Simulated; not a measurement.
**Bilayer HfBrN: surface electronic structure**

Wanted: the bands by layer, the work function or ionisation potential, and valence spectra of bilayer HfBrN. Spin–orbit coupling is left out of the bands unless a step names it.

Calculated with an electronic-structure code; DFT, PBEsol, plane-wave PAW, default files, scalar-relativistic.

## Step 1: The starting structure

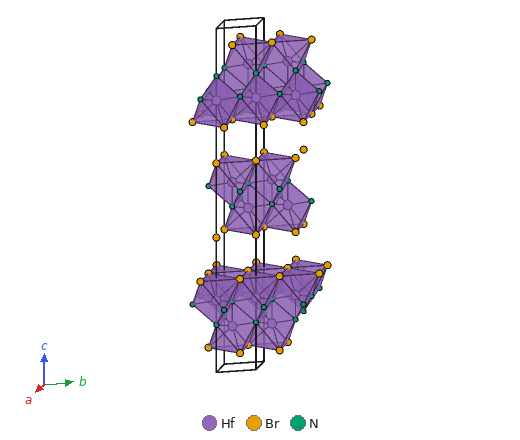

Start, viewed slightly off an axis; hafnium purple, bromine orange, nitrogen teal. 1×2×1 cells are drawn. This picture shows the conventional cell, with its axes. Bonds to atoms that aren't drawn are left out. Some periodic images of atoms are drawn too.

As a file:

```cif
data_structure
_symmetry_space_group_name_H-M 'R-3m:H'
_symmetry_Int_Tables_number 166
_cell_length_a 3.6045
_cell_length_b 3.6045
_cell_length_c 30.1975
_cell_angle_alpha 90.000
_cell_angle_beta 90.000
_cell_angle_gamma 120.000
_cell_volume 339.78
loop_
_atom_site_label
_atom_site_type_symbol
_atom_site_symmetry_multiplicity
_atom_site_Wyckoff_symbol
_atom_site_fract_x
_atom_site_fract_y
_atom_site_fract_z
_atom_site_occupancy
Hf1 Hf 6 c 0.66667 0.33333 0.12410 1
Br1 Br 6 c 0.33333 0.66667 0.27467 1
N1 N 6 c 0.66667 0.33333 0.19510 1
```

## Step 2: The crystal that the slab is cut from

The crystal itself, as given and without relaxation, is the reference for what the surface changes.

Contents of input.yaml:

```yaml
crystal:
  lattice:
    - [1.8022550443, 1.040532435, 10.0658249692]
    - [-1.8022550443, 1.040532435, 10.0658249692]
    - [0.0, -2.0810648699, 10.0658249692]
  atoms:
    - { symbol: Hf, position: [0.79076912, 0.79076912, 0.79076912] }
    - { symbol: Hf, position: [0.20923088, 0.20923088, 0.20923088] }
    - { symbol: Br, position: [0.60799852, 0.60799852, 0.60799852] }
    - { symbol: Br, position: [0.39200148, 0.39200148, 0.39200148] }
    - { symbol: "N", position: [0.86176824, 0.86176824, 0.86176824] }
    - { symbol: "N", position: [0.13823176, 0.13823176, 0.13823176] }
kpoints:
  mp_grid: { grid: [8, 8, 8] }
scf:
  occupations: { method: fermi_dirac, width: 0.02 }
  n_extra_bands: 4
hamiltonian:
  xc: pbesol
  pseudopotentials: { kind: paw }
output:
  forces: true
  stress: true
```

Launch:

```bash
$ dft run input.yaml --threads 4 --pin off --max-ram 14336MiB --backend cpu --events-out ev --progress --plain --runs-dir out
```

Numbers of over 12 decimals in the logs are rounded to 6 here.

The program printed:

```text
basis.fft_grid_basis auto: the FFT boxes are laid along the combinations [[1, 0, -1], [0, 1, -1], [0, 0, 1]] of the cell's own vectors, 3.605, 3.605 and 10.279 Å long. The dense box has 25×25×72 points. Along the cell's own vectors, as sized, it would have 72×72×72, 8.29 times as many. Of the 12 symmetry operations that the crystal satisfies within crystal.symmetry.tolerance (time reversal apart; of a slab, those tha [...]
scf.n_extra_bands = 4 over 38 filled bands (N_el = 76.0): the run solves 42 bands
Engine: dft, aarch64-unknown-linux-gnu
Pseudopotentials: kind: paw
Pseudopotential: Hf, paw, valence charge 26, recommended cutoff 420 eV (normal), Hf.paw
Pseudopotential: Br, paw, valence charge 7, recommended cutoff 420 eV (normal), Br.paw
Pseudopotential: N, paw, valence charge 5, recommended cutoff 420 eV (normal), N.paw
Functional definition: PBEsol
  exchange = pbesol_x
  correlation = pbesol_c
Crystal: 6 atoms, lattice volume = 113.259 Å³
Basis set: ecut = 420 eV, 2181 PW (Γ), FFT grids on a1−a3, a2−a3, a3, exchange–correlation on 50×50×144 points (8 copies of the dense FFT grid, shifted against one another)
Bands: 42, of which v1, the nominal top of the filled ones, is band 38 counted from 1 (37 counted from 0)
Symmetry: 12 space group operations
Space group: R-3m (ITA 166), of the structure as read, at distance tolerance 4.8e-5 Å
k-points: 65 of 512
Non-local potential: Hf, projectors of the file, l = 0: 3, l = 1: 2, l = 2: 2, l = 3: 3
Non-local potential: Br, projectors of the file, l = 0: 2, l = 1: 2, l = 2: 2
Non-local potential: N, projectors of the file, l = 0: 2, l = 1: 2, l = 2: 1
PAW form: soft (Blöchl's): semilocal exchange-correlation on the pseudo side does not see the compensation charge
PAW frozen core: Hf, regenerated for the run's functional, and the local potential with it (the file was generated under x = pbe(κ = 0.804, μ = 0.219515), c = pbe(β = 0.066725))
PAW frozen core: Br, regenerated for the run's functional, and the local potential with it (the file was generated under x = pbe(κ = 0.804, μ = 0.219515), c = pbe(β = 0.066725))
PAW frozen core: N, regenerated for the run's functional, and the local potential with it (the file was generated under x = pbe(κ = 0.804, μ = 0.219515), c = pbe(β = 0.066725))
PAW one-centre angular grid: Hf, 590 points (default); XC on 64 Gauss nodes
PAW one-centre angular grid: Br, 110 points (default); XC on 64 Gauss nodes
PAW one-centre angular grid: N, 110 points (default); XC on 64 Gauss nodes
Initial density: superposition of atomic densities (neutral atoms: chi_scale 0, normalization atom), corrected by the library's trained network
Initial wavefunctions: pseudopotential atomic-orbital guess
Functional: x = pbesol(κ = 0.804, μ = 0.123457), c = pbesol(β = 0.046)
SCF iter   1: F=—  HF=-37436.432920 eV  |F-HF|=—  |Δ(HF+E_count)|=         —  Δρ=9.00e-3  dr2=1.34e-1  ethr=1.77e-3  ⟨swp⟩=7.3  Hψ=10674  notcnv=0
preconditioner: auto → Resta (q_TF=auto, 2.553 Å⁻¹)  ε∞=4.6  [insulator: Δε(μ)=1.758 eV  Ē_g=15.563 eV  σ=0.020 eV  W_gap=1.00  n_scr=38 (ndim 8)  ℏωp=29.6 eV  f_vac=0.122  D(μ)=0.00/eV (n_scr^D=0)  ε∞_Penn≈4.6]
SCF iter   2: F=—  HF=-37436.402218 eV  |F-HF|=—  |Δ(HF+E_count)|=   3.07e-2  Δρ=2.14e-3  dr2=1.00e-2  ethr=1.76e-4  ⟨swp⟩=2.6  Hψ=5574  notcnv=0
SCF iter   3: F=—  HF=-37436.401187 eV  |F-HF|=—  |Δ(HF+E_count)|=   1.03e-3  Δρ=1.19e-3  dr2=1.75e-3  ethr=1.32e-5  ⟨swp⟩=2.8  Hψ=5182  notcnv=0
SCF iter   4: F=—  HF=-37436.401232 eV  |F-HF|=—  |Δ(HF+E_count)|=   4.55e-5  Δρ=5.11e-4  dr2=2.57e-4  ethr=2.30e-6  ⟨swp⟩=2.1  Hψ=4571  notcnv=0
SCF iter   5: F=—  HF=-37436.401294 eV  |F-HF|=—  |Δ(HF+E_count)|=   6.18e-5  Δρ=1.27e-4  dr2=3.22e-5  ethr=3.38e-7  ⟨swp⟩=2.1  Hψ=4669  notcnv=0
SCF iter   6: F=—  HF=-37436.401314 eV  |F-HF|=—  |Δ(HF+E_count)|=   2.01e-5  Δρ=6.64e-5  dr2=6.29e-6  ethr=4.24e-8  ⟨swp⟩=3.0  Hψ=6504  notcnv=0
SCF iter   7: F=—  HF=-37436.401322 eV  |F-HF|=—  |Δ(HF+E_count)|=   7.84e-6  Δρ=1.91e-5  dr2=7.88e-7  ethr=8.27e-9  ⟨swp⟩=2.1  Hψ=5213  notcnv=0
SCF iter   8: F=-37436.401323 eV  HF=-37436.401323 eV  |F-HF|=5.09e-8  |Δ(HF+E_count)|=   1.20e-6  Δρ=4.15e-6  dr2=3.49e-8  ethr=1.32e-10  ⟨swp⟩=4.1  Hψ=13778  notcnv=0
SCF 1 converged in 8 iterations: F = -37436.401323 eV  dr2 = 3.49e-8
  greatest PAW one-centre occupation: 0.998 electrons in one spin orbital (limit 2), on the Hf atom at site 1 (counted from 0), in its partial waves of l = 3
SCF converged after 8 iterations
Free energy (F): -37436.401323 eV
Harris-Foulkes:  -37436.401323 eV  (|F-HF|=5.09e-8)
Internal energy: -37436.401323 eV  (E = F + TS)
E sigma→0 (E₀):  -37436.401323 eV
Fermi energy:    11.121897 eV
--- Per-component energies (eV) ---
  E_band       = -316.855247
  E_kinetic    = 1373.510070
  E_local      = -22970.812988  (includes V_loc(G=0)·N_el)
  E_nonlocal   = -2242.414400
  E_hartree    = 10817.593994
  E_xc         = -1238.264582
  E_vxc        = -892.777889  (∫ρ·V_xc dr)
  E_paw        = -18264.303606  (= ΣΔE_a)
  E_vpaw       = 2780.450218  (= ΣTr[D̂ρ^β])
  E_aug_tail   = 0.000183  (compensation charges beyond the density's cutoff)
  E_ewald      = -4914.452916
  E_core_change = 2.742921  (= ΣΔE_core)
  E_smearing   = -0.000000  (= −TS)
  E_closure    = 0.000000  (closes the sum)
  Σ components = -37436.401323   (vs F -37436.401323, Δ=0.00e0)
--- Forces (eV/Å), atoms counted from 1 ---
  atom   1  Hf     0.00000000    -0.00000000    -0.03471480
  atom   2  Hf     0.00000000     0.00000000     0.03471480
  atom   3  Br     0.00000000    -0.00000000    -0.13598174
  atom   4  Br     0.00000000     0.00000000     0.13598174
  atom   5  N      0.00000000     0.00000000     0.05780132
  atom   6  N      0.00000000    -0.00000000    -0.05780132
  max |Σ_I F_I| component: 0.00e0 eV/Å
--- Stress (GPa, compression-positive) ---
       -1.266308       0.000000       0.000000
        0.000000      -1.266308       0.000000
        0.000000       0.000000      -0.927097
  P = ⅓ Tr σ = -1.1532 GPa (-11.532 kbar)
```

It took 6.2 s on 4 threads of Arm Neoverse V1, shared host; peak memory 0.57 GiB; 20 s of CPU time.

This step gave:

| Quantity | Value |
| --- | --- |
| free energy | -37436.4013 eV |
| Fermi energy | 11.12 eV |
| gap by band count | 1.928 eV |
| symmetry operations | 12 |
| pressure | -1.153 GPa |

Forces of up to 0.14 eV/Å remain, so this geometry is not at rest at this level.

(Part 1 of 4 ends here.)

[Logs are printed without paths, hosts, clocks, repeated set-up lines and the standing remarks that a program may print on its own settings, such as how far it seeks lower states.]

[Hosts, paths, dates, database ids (printed as entryN), source tags and the programs' standing remarks are cut or masked in the printed files.]

[Maps of the electrostatic potential energy from the program leave out the sawtooth potential of an applied field or a dipole correction, so their vacuum need not be flat; work functions include it.]
